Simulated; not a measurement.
# NaFeN (P6_3mc): G0W0 levels on several kinds of atomic data

How far do the atomic datasets move the G0W0 levels of NaFeN (P6_3mc)?

Calculated with an electronic-structure code; G0W0 on PBE, plane waves, several kinds of atomic data.

In doubt: one-shot GW on d or f shells is unsure, so the values of those runs are not to be relied on.

## Step 1: The structure

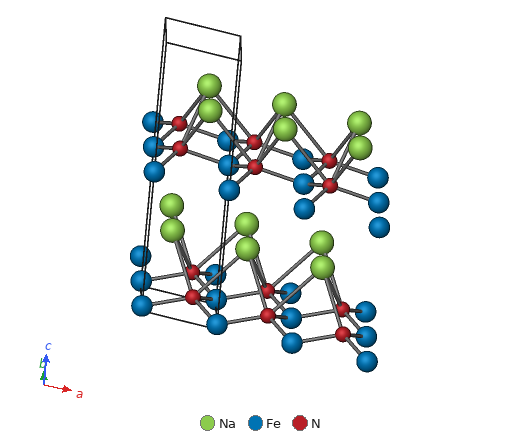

The cell as given, slightly off an axis (sodium green, iron blue, nitrogen red). 3×2×1 cells are drawn. Bonds to atoms that aren't drawn are left out. Some periodic images of atoms are drawn too.

The cell and positions are those that the Materials Project relaxed with its own functionals (PBE, PBE+U or r2SCAN), kept fixed.

## Step 2: PAW set soft_1 data

Now the one-shot GW correction: screening in the RPA, then the self-energy of the levels asked for. This step takes PAW set soft_1 files.

This step: G0W0 on PBE, plane waves, PAW; PAW set soft_1.

The input, input.yaml:

```yaml
crystal:
  lattice:
    - [2.9791986867, 0.0, 0.0]
    - [-1.4895993434, 2.5800617456, 0.0]
    - [0.0, 0.0, 9.67759076]
  atoms:
    - { symbol: Na, position: [0.66666667, 0.33333333, 0.76069016] }
    - { symbol: Na, position: [0.33333333, 0.66666667, 0.26069016] }
    - { symbol: Fe, position: [0.0, 0.0, 0.51816637] }
    - { symbol: Fe, position: [0.0, 0.0, 0.01816637] }
    - { symbol: "N", position: [0.33333333, 0.66666667, 0.56578347] }
    - { symbol: "N", position: [0.66666667, 0.33333333, 0.06578347] }
kpoints:
  mp_grid: { grid: [6, 6, 2] }
hamiltonian:
  xc: pbe
  pseudopotentials: { kind: paw, paw: { folder: soft_1 } }
scf:
  occupations: { method: fixed }
gw:
  n_empty_bands: 310
  ecut_chi: 150.0
  qp_bands: [v6, c3]
  qp_kpoints: [[0, 0, 0]]
  screening: { model: contour_deformation }
```

Launch:

```
$ dft run input.yaml --threads 2 --pin off --max-ram 92160MiB --backend cuda --events-out ev --progress --plain --runs-dir out --devices 1 --max-vram 13GiB
```

Numbers of over 12 decimals in the logs are rounded to 6 here.

Output:

```text
GPUs: using 1 of 1 available (devices: 1).
Engine: dft, x86_64-unknown-linux-gnu
Pseudopotentials: kind: paw
Pseudopotential: Na, paw, valence charge 9, recommended cutoff 420 eV (normal), soft_1/Na.paw
Pseudopotential: Fe, paw, valence charge 16, recommended cutoff 420 eV (normal), soft_1/Fe.paw
Pseudopotential: N, paw, valence charge 5, recommended cutoff 420 eV (normal), soft_1/N.paw
Functional definition: PBE
  parameter kappa = 0.804
  parameter beta = 0.066725
  exchange = pbe_x(kappa = kappa, mu = beta*pi^2/3)
  correlation = pbe_c(beta = beta)
device memory: the entry about to start is reckoned to put 1.0 GiB on a device that reports 47.2 GiB free (of which the cap on the GPU budget leaves the run 13.0 GiB)
GPU FFT provider: cuFFT
GPU libraries: cuBLAS 13.8.2, cuFFT 12.4.0, cuSOLVER 12.3.4
Crystal: 6 atoms, lattice volume = 74.387 Å³
Basis set: ecut = 420 eV, 1401 PW (Γ)
Bands: 36, of which v1, the nominal top of the filled ones, is band 30 counted from 1 (29 counted from 0)
Symmetry: 12 space group operations
Space group: P63mc (ITA 186), of the structure as read, at distance tolerance 4.2e-5 Å
k-points: 14 of 72
Non-local potential: Na, projectors of the file, l = 0: 3, l = 1: 2, l = 2: 1
Non-local potential: Fe, projectors of the file, l = 0: 3, l = 1: 2, l = 2: 3, l = 3: 1
Non-local potential: N, projectors of the file, l = 0: 2, l = 1: 2, l = 2: 1
PAW form: soft (Blöchl's): semilocal exchange-correlation on the pseudo side does not see the compensation charge
PAW one-centre angular grid: Na, 110 points (default); XC on 64 Gauss nodes
PAW one-centre angular grid: Fe, 590 points (default); XC on 64 Gauss nodes
PAW one-centre angular grid: N, 110 points (default); XC on 64 Gauss nodes
Initial density: superposition of atomic densities (chi_scale 0.1, normalization cell, long waves kept (reshape's long-wave potential 0.09 eV rms))
Initial wavefunctions: pseudopotential atomic-orbital guess
GPU buffer pool allocated for 28800 grid points (all kernels)
GPU transforms: local potential and band sums: pruned to the plane-wave sphere, on 20×20×72
Functional: x = pbe(κ = 0.804, μ = 0.219515), c = pbe(β = 0.066725)
SCF iter   1: F=—  HF=-12703.154675 eV  |F-HF|=—  |Δ(HF+E_count)|=         —  Δρ=8.00e-2  dr2=2.84e0  ethr=3.10e-3  ⟨swp⟩=4.0  Hψ=1466  notcnv=0  defer=27
preconditioner: auto → Resta (q_TF=auto, 2.632 Å⁻¹)  ε∞=5.1  [insulator: Δε(μ)=0.298 eV  Ē_g=13.390 eV  n_scr=26 (ndim 8)  ℏωp=27.2 eV  f_vac=0.000  ε∞_Penn≈5.1]
SCF iter   2: F=—  HF=-12702.767542 eV  |F-HF|=—  |Δ(HF+E_count)|=   3.87e-1  Δρ=7.51e-2  dr2=3.34e0  ethr=3.10e-3  ⟨swp⟩=2.6  Hψ=964  notcnv=0  defer=40
SCF iter   3: F=—  HF=-12702.459567 eV  |F-HF|=—  |Δ(HF+E_count)|=   3.08e-1  Δρ=3.94e-2  dr2=9.50e-1  ethr=3.10e-3  ⟨swp⟩=2.9  Hψ=919  notcnv=0  defer=36
SCF iter   4: F=—  HF=-12702.330346 eV  |F-HF|=—  |Δ(HF+E_count)|=   1.29e-1  Δρ=1.68e-2  dr2=1.72e-1  ethr=1.58e-3  ⟨swp⟩=2.0  Hψ=599  notcnv=0  defer=55
SCF iter   5: F=—  HF=-12702.304445 eV  |F-HF|=—  |Δ(HF+E_count)|=   2.59e-2  Δρ=5.04e-3  dr2=1.80e-2  ethr=2.87e-4  ⟨swp⟩=2.4  Hψ=691  notcnv=0  defer=56
SCF iter   6: F=—  HF=-12702.302903 eV  |F-HF|=—  |Δ(HF+E_count)|=   1.54e-3  Δρ=7.18e-4  dr2=4.13e-4  ethr=3.00e-5  ⟨swp⟩=2.2  Hψ=679  notcnv=0  defer=56
SCF iter   7: F=—  HF=-12702.303047 eV  |F-HF|=—  |Δ(HF+E_count)|=   1.44e-4  Δρ=2.32e-4  dr2=3.66e-5  ethr=6.88e-7  ⟨swp⟩=2.2  Hψ=693  notcnv=0  defer=53
SCF iter   8: F=—  HF=-12702.303056 eV  |F-HF|=—  |Δ(HF+E_count)|=   8.21e-6  Δρ=5.14e-5  dr2=2.58e-6  ethr=6.11e-8  ⟨swp⟩=2.0  Hψ=646  notcnv=0  defer=28
SCF iter   9: F=—  HF=-12702.303056 eV  |F-HF|=—  |Δ(HF+E_count)|=   4.08e-7  Δρ=9.90e-6  dr2=1.16e-7  ethr=4.29e-9  ⟨swp⟩=2.0  Hψ=667  notcnv=0  defer=28
SCF iter  10: F=-12702.303056 eV  HF=-12702.303056 eV  |F-HF|=4.63e-8  |Δ(HF+E_count)|=   3.28e-8  Δρ=8.97e-6  dr2=4.89e-8  ethr=1.67e-10  ⟨swp⟩=7.9  Hψ=1528  notcnv=0
SCF 1 converged in 10 iterations: F = -12702.303056 eV  dr2 = 4.89e-8
[...]
device memory: the entry about to start is reckoned to put 1.4 GiB on a device that reports 47.0 GiB free (of which the cap on the GPU budget leaves the run 13.0 GiB)
NSCF: frozen V_eff on 14 k-points
[...]
device memory: the entry about to start is reckoned to put 3.5 GiB on a device that reports 47.1 GiB free (of which the cap on the GPU budget leaves the run 13.0 GiB)
NSCF: frozen V_eff on 14 k-points
G₀W₀ screening: q 1/14
[... further progress lines ...]
SCF converged after 10 iterations
Free energy (F): -12702.303056 eV
Harris-Foulkes:  -12702.303056 eV  (|F-HF|=4.63e-8)
Internal energy: -12702.303056 eV  (E = F + TS)
E sigma→0 (E₀):  -12702.303056 eV
Fermi energy:    9.924069 eV
--- Per-component energies (eV) ---
  E_band       = -1022.466327
  E_kinetic    = 1150.958735
  E_local      = -9126.428503  (includes V_loc(G=0)·N_el)
  E_nonlocal   = 1205.860807
  E_hartree    = 3582.342764
  E_xc         = -415.101898
  E_vxc        = -531.347842  (∫ρ·V_xc dr)
  E_paw        = -3604.444556  (= ΣΔE_a)
  E_vpaw       = -886.175035  (= ΣTr[D̂ρ^β])
  E_aug_tail   = -0.000395  (compensation charges beyond the density's cutoff)
  E_ewald      = -5495.490010
  E_smearing   = -0.000000  (= −TS)
  E_closure    = 0.000000  (closes the sum)
  Σ components = -12702.303056   (vs F -12702.303056, Δ=0.00e0)
--- Band table (eV; the first three rows and the last of 14) ---
  k-point 0: bands = [... 26 lower, 9.2915, 9.2915, 9.2960, 9.2960, 11.7577, 12.4722, 14.0567, 14.0567, ... 2 higher]
  k-point 1: bands = [... 26 lower, 9.2938, 9.2938, 9.2938, 9.2938, 12.0136, 12.0136, 14.0659, 14.0659, ... 2 higher]
  k-point 2: bands = [... 26 lower, 9.2290, 9.2322, 9.2779, 9.5448, 11.8944, 12.3510, 12.9117, 13.1810, ... 2 higher]
  k-point 13: bands = [... 26 lower, 9.0497, 9.0497, 9.5778, 9.5778, 10.2607, 10.2607, 11.2590, 11.2590, ... 2 higher]
--- G₀W₀: contour deformation, 8 samples at zero and on the imaginary axis and 2 off it, 72 q-points, 310 empty bands' worth ---
  eigenvalues of the whole cell's RPA ε∞ on this k-mesh (on a slab, of 1 + 4πα/V) = 6.0390, 33.6036, 33.6036; static W/v taken at q = 0 is 0.027234
  bands read: the sum over 340 bands ends inside a degenerate multiplet in 2 slots, whose members it reads at an even weight; the widest, k=1: bands 339 to 342 (counted from 1) at 2/4 each
  `?` marks the rows in doubt; gw_qp.tsv's column doubts and the gw_qp event give each row's grounds
    ik  band        ε_KS         Σx   Σc(E_QP)       V_xc       Z   E_QP_lin       E_QP  E_QP is
     0    25      7.2951   -16.4060     3.2850   -13.0965  0.6295     7.2706     7.2707  root
     0    26      8.1609   -23.5910     4.1832   -19.6932  0.5736     8.4405     8.4463  root ?
     0    27      9.2915   -34.4536     4.8456   -30.2924  0.5672     9.9464     9.9759  root ?
     0    28      9.2915   -34.4536     4.8456   -30.2924  0.5672     9.9464     9.9759  root ?
     0    29      9.2960   -34.4780     4.8468   -30.3167  0.5679     9.9529     9.9816  root ?
     0    30      9.2960   -34.4780     4.8468   -30.3167  0.5679     9.9529     9.9816  root ?
     0    31     11.7577   -21.8950    -2.9864   -25.4701  0.6474    12.3804    12.3464  root
     0    32     12.4722   -13.2982    -4.2137   -17.7984  0.6584    12.7626    12.7587  root
     0    33     14.0567   -21.0621    -6.5996   -28.1141  0.6041    14.5165    14.5090  root
```

Run time: 22 s. Hardware: 1 × NVIDIA H100 80GB HBM3 (shared by 6 runs) with 2 threads of AMD EPYC 7R13 (Zen 3), shared host; peak memory 1.3 GiB; 37 s of CPU time.

Numbers from this step:

```yaml
bands_summed: 340
rpa_eps_infinity_on_this_mesh_eigenvalues: 6.039, 33.60, 33.60
plane_waves_in_the_screening_matrix: 289
q_points_in_the_mesh: 72
least_direct_g0w0_gap_on_the_computed_points: 2.365 eV
```

## Step 3: Hard PAW data

This step: G0W0 on PBE, plane waves, PAW.

Edit input.yaml of step 2 so:

```diff
@@ -16,3 +16,3 @@
   xc: pbe
-  pseudopotentials: { kind: paw, paw: { folder: soft_1 } }
+  pseudopotentials: { kind: paw, source: dft }
 scf:
```

Output:

```text
GPUs: using 1 of 1 available (devices: 1).
[...]
GPU FFT provider: cuFFT
GPU libraries: cuBLAS 13.8.2, cuFFT 12.4.0, cuSOLVER 12.3.4
Crystal: 6 atoms, lattice volume = 74.387 Å³
Basis set: ecut = 870 eV, 4313 PW (Γ)
Bands: 36, of which v1, the nominal top of the filled ones, is band 30 counted from 1 (29 counted from 0)
[... 1 set-up line left out ...]
[...]
k-points: 14 of 72
[...]
GPU buffer pool allocated for 139968 grid points (all kernels)
[...]
SCF iter   1: F=—  HF=-12708.002559 eV  |F-HF|=—  |Δ(HF+E_count)|=         —  Δρ=9.22e-2  dr2=3.61e0  ethr=3.10e-3  ⟨swp⟩=4.0  Hψ=1476  notcnv=0  defer=33
[...]
SCF iter  10: F=-12707.067860 eV  HF=-12707.067860 eV  |F-HF|=1.75e-8  |Δ(HF+E_count)|=   2.85e-8  Δρ=7.63e-6  dr2=2.97e-8  ethr=1.67e-10  ⟨swp⟩=7.2  Hψ=1441  notcnv=0
SCF 1 converged in 10 iterations: F = -12707.067860 eV  dr2 = 2.97e-8
[...]
NSCF: frozen V_eff on 14 k-points
[...]
G₀W₀ screening: q 1/14
[... further progress lines ...]
SCF converged after 10 iterations
Free energy (F): -12707.067860 eV
[...]
Internal energy: -12707.067860 eV  (E = F + TS)
E sigma→0 (E₀):  -12707.067860 eV
Fermi energy:    9.965890 eV
[...]
--- Band table (eV; the first three rows and the last of 14) ---
  k-point 0: bands = [... 26 lower, 9.3310, 9.3310, 9.3356, 9.3356, 11.7933, 12.5135, 14.0950, 14.0950, ... 2 higher]
  k-point 1: bands = [... 26 lower, 9.3333, 9.3333, 9.3333, 9.3333, 12.0514, 12.0514, 14.1043, 14.1043, ... 2 higher]
  k-point 2: bands = [... 26 lower, 9.2693, 9.2724, 9.3178, 9.5853, 11.9311, 12.3919, 12.9521, 13.2230, ... 2 higher]
  k-point 13: bands = [... 26 lower, 9.0872, 9.0872, 9.6191, 9.6191, 10.3039, 10.3039, 11.3074, 11.3074, ... 2 higher]
[...]
0    25      7.3382   -16.4044     3.2624   -13.0973  0.6304     7.2933     7.2934  root
     0    26      8.2021   -23.6108     4.1562   -19.7091  0.5747     8.4518     8.4567  root ?
     0    27      9.3310   -34.4565     4.7979   -30.2851  0.5673     9.9321     9.9576  root ?
     0    28      9.3310   -34.4565     4.7979   -30.2851  0.5673     9.9321     9.9576  root ?
     0    29      9.3356   -34.4809     4.7990   -30.3094  0.5680     9.9384     9.9632  root ?
     0    30      9.3356   -34.4809     4.7990   -30.3094  0.5680     9.9384     9.9632  root ?
     0    31     11.7933   -21.8903    -3.0183   -25.4525  0.6480    12.3606    12.3372  root
     0    32     12.5135   -13.3062    -4.2437   -17.8027  0.6587    12.7691    12.7663  root
     0    33     14.0950   -21.0551    -6.6485   -28.1008  0.6034    14.4983    14.4921  root
```

Run time: 27 s. Hardware: 1 × NVIDIA H100 80GB HBM3 (shared by 6 runs) with 2 threads; peak memory 1.6 GiB; 38 s of CPU time.

Numbers from this step:

```
bands summed                                 : 340
RPA ε∞ on this mesh (eigenvalues)            : 6.052, 33.45, 33.45
plane waves in the screening matrix          : 289
q-points in the mesh                         : 72
least direct G0W0 gap on the computed points : 2.374 eV
```

## Step 4: Norm-conserving data

This step: G0W0 on PBE, plane waves, norm-conserving pseudopotentials.

Edit input.yaml of step 3 so:

```diff
@@ -16,3 +16,3 @@
   xc: pbe
-  pseudopotentials: { kind: paw, source: dft }
+  pseudopotentials: { kind: nc }
 scf:
```

Output:

```text
GPUs: using 1 of 1 available (devices: 1).
[...]
GPU FFT provider: cuFFT
GPU libraries: cuBLAS 13.8.2, cuFFT 12.4.0, cuSOLVER 12.3.4
Crystal: 6 atoms, lattice volume = 74.387 Å³
Basis set: ecut = 1240 eV, 7393 PW (Γ)
Bands: 36, of which v1, the nominal top of the filled ones, is band 30 counted from 1 (29 counted from 0)
[... 1 set-up line left out ...]
[...]
k-points: 14 of 72
[...]
0    29      9.3616   -34.4059     4.7585   -30.2926  0.5644     9.9783    10.0068  root ?
     0    30      9.3616   -34.4059     4.7585   -30.2926  0.5644     9.9783    10.0068  root ?
     0    31     11.8093   -21.9184    -3.0345   -25.4925  0.6444    12.3842    12.3489  root
     0    32     12.5247   -13.3422    -4.2403   -17.8361  0.6580    12.7811    12.7783  root
     0    33     14.0710   -21.1108    -6.5870   -28.1011  0.5990    14.4802    14.4743  root ?
[key lines of the parts left out:]
SCF converged after 10 iterations
Free energy (F): -10155.042033 eV
Fermi energy:    9.975803 eV
```

The job ended after 42 s (1 × NVIDIA H100 80GB HBM3 (shared by 6 runs) with 2 threads; peak memory 1.8 GiB).

Numbers from this step:

```yaml
bands_summed: 340
rpa_eps_infinity_on_this_mesh_eigenvalues: 6.104, 36.39, 36.39
plane_waves_in_the_screening_matrix: 289
least_direct_g0w0_gap_on_the_computed_points: 2.342 eV
```

## Step 5: All-electron data

This step: G0W0 on PBE, plane waves, all-electron datasets made for the crystal.

Edit input.yaml of step 4 so:

```diff
@@ -16,3 +16,3 @@
   xc: pbe
-  pseudopotentials: { kind: nc }
+  pseudopotentials: { kind: all_electron }
 scf:
```

Output:

```text
GPUs: using 1 of 1 available (devices: 1).
[...]
GPU FFT provider: cuFFT
GPU libraries: cuBLAS 13.8.2, cuFFT 12.4.0, cuSOLVER 12.3.4
Crystal: 6 atoms, lattice volume = 74.387 Å³
Basis set: ecut = 2805 eV, 25073 PW (Γ), exchange–correlation on 108×108×360 points (8 copies of the dense FFT grid, shifted against one another)
Bands: 53, of which v1, the nominal top of the filled ones, is band 44 counted from 1 (43 counted from 0)
[...]
0    43     10.0174   -34.4846     4.8039   -30.3151  0.5688    10.6275    10.6518  root ?
     0    44     10.0174   -34.4846     4.8039   -30.3151  0.5688    10.6275    10.6518  root ?
     0    45     12.4730   -21.8870    -3.0170   -25.4526  0.6475    13.0473    13.0215  root
     0    46     13.1955   -13.3047    -4.2456   -17.8034  0.6576    13.4511    13.4485  root
     0    47     14.7830   -21.0482    -6.6520   -28.1100  0.5944    15.1945    15.1928  root ?
[key lines of the parts left out:]
SCF converged after 10 iterations
Free energy (F): -81089.108897 eV
Fermi energy:    10.649329 eV
```

It took 93 s on 1 × NVIDIA H100 80GB HBM3 (shared by 6 runs) with 2 threads; peak memory 3.9 GiB; 2.2 min of CPU time.

This step gave:

```yaml
bands_summed: 354
rpa_eps_infinity_on_this_mesh_eigenvalues: 6.050, 33.28, 33.28
plane_waves_in_the_screening_matrix: 289
least_direct_g0w0_gap_on_the_computed_points: 2.370 eV
```

## Step 6: The levels at Γ

PBE levels at Γ, in eV from the top filled level at Γ, which need not be the valence top:

```
band  PAW set soft_1  hard PAW  norm-conserving  all-electron
  v6          -2.001    -1.997           -2.012        -1.997
  v5          -1.135    -1.133           -1.143        -1.135
  v4          -0.005    -0.005           -0.004        -0.005
  v3          -0.005    -0.005           -0.004        -0.005
  v2           0.000     0.000            0.000         0.000
  v1           0.000     0.000            0.000         0.000
  c1           2.462     2.458            2.448         2.456
  c2           3.176     3.178            3.163         3.178
  c3           4.761     4.759            4.709         4.766
```

G0W0 levels at Γ, in eV from the top filled level at Γ, which need not be the valence top:

```
band  PAW set soft_1  hard PAW  norm-conserving  all-electron
  v6          -2.711    -2.670           -2.697        -2.669
  v5          -1.535    -1.507           -1.525        -1.513
  v4          -0.006    -0.006           -0.006        -0.006
  v3          -0.006    -0.006           -0.006        -0.006
  v2           0.000     0.000            0.000         0.000
  v1           0.000     0.000            0.000         0.000
  c1           2.365     2.374            2.342         2.370
  c2           2.777     2.803            2.771         2.797
  c3           4.527     4.529            4.467         4.541
```

Times are wall times on 1 × NVIDIA H100 80GB HBM3 (shared by 6 runs) with 2 threads of AMD EPYC 7R13 (Zen 3), shared host, good to a factor of about two.

```
           data  cutoff (eV)  plane waves  electrons  time  host memory (GiB)
 PAW set soft_1          420         1401       60.0  22 s                1.3
       hard PAW          870         4313       60.0  27 s                1.6
norm-conserving         1240         7393       60.0  42 s                1.8
   all-electron         2805        25073       88.0  93 s                3.9
```

## Step 7: What came out

| Property | Result |
| --- | --- |
| PAW set soft_1 | direct gap at Γ 2.36 eV (start 2.46 eV) |
| hard PAW | direct gap at Γ 2.37 eV (start 2.46 eV) |
| norm-conserving | direct gap at Γ 2.34 eV (start 2.45 eV) |
| all-electron | direct gap at Γ 2.37 eV (start 2.46 eV) |
| settings | 6×6×2 mesh, 310 empty bands, screening to 150 eV |

**Reading.** Against the all-electron run, the direct G0W0 gap at Γ differs by −0.005 eV (PAW set soft_1), +0.004 eV (hard PAW) and −0.03 eV (norm-conserving), and the starting gap by +0.01, +0.002 and −0.01 eV. The largest difference in any level is −0.07 eV, for c3 on norm-conserving data. All runs share mesh, empty bands and screening cutoff, which are modest; harder data converge more slowly in bands, so part of the differences is basis error. The runs have no spin polarisation. For a closed low-spin shell that is the natural state; where a d or f shell is open it is a constraint, and the gap is then not the crystal's own. With d states at the gap, one-shot GW leans hard on its start.

[Paths, hosts, dates, memory and timing lines, banners, echoed tables and standing remarks are left out of the program output.]

[Logs are printed without paths, hosts, clocks, repeated set-up lines and the standing remarks that a program may print on its own settings, such as how far it seeks lower states.]

[Runs of the session that timed out or met a known fault of the program may be left out.]

[Cells called generated may have been cut or substituted from an entry of the Crystallography Open Database or the Materials Project.]

[Hosts, paths, dates, database ids (printed as entryN), source tags and the programs' standing remarks are cut or masked in the printed files.]
